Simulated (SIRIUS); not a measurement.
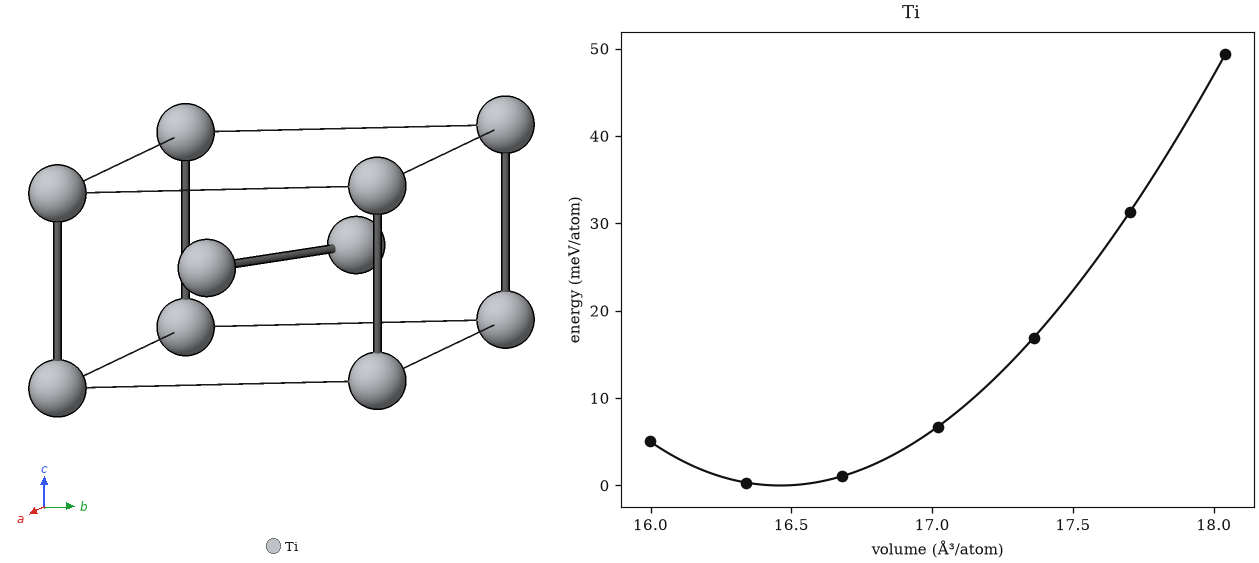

Plotted: energy against volume for Ti, space group P6/mmm (No. 191). The conventional cell is drawn beside the plot.

Cell as given: a = 4.567 Å, b = 4.567 Å, c = 2.826 Å, α = 90.00°, β = 90.00°, γ = 120.00°; 3 atoms.

Method: all-electron LAPW DFT, no spin polarisation; energies at scaled volumes of the given cell, shape and fractions fixed, counted from the fit's minimum, third-order Birch-Murnaghan fit (SIRIUS 7.12.0). Level: PBEsol.

```csv
setting,value
k mesh,7×7×9
occupations,Fermi–Dirac
smearing width,0.05 eV
potentials,all electron FP LAPW
program settings,"basis apw+lo standard, gk cutoff 3.67 1/bohr, pw cutoff 20 1/bohr"
```

How stiff is the solid, and where is its volume at rest?

A third-order Birch–Murnaghan fit gives V0 = 16.46 Å³/atom, B0 = 119 GPa and B′ = 3.3.

Caveats: shape and atomic fractions are frozen while scaling, which makes layered, chain and framework solids too stiff.

The computed values:

| volume (Å³/atom) | energy (meV/atom) |
| --- | --- |
| 16.00 | 5.04 |
| 16.34 | 0.32 |
| 16.68 | 1.09 |
| 17.02 | 6.70 |
| 17.36 | 16.89 |
| 17.70 | 31.27 |
| 18.04 | 49.37 |

The PBEsol equation of state behind this (3 atoms in its input) took 13 min (wall time) on one thread of Arm Neoverse V2. The host was shared, so the time is rough.
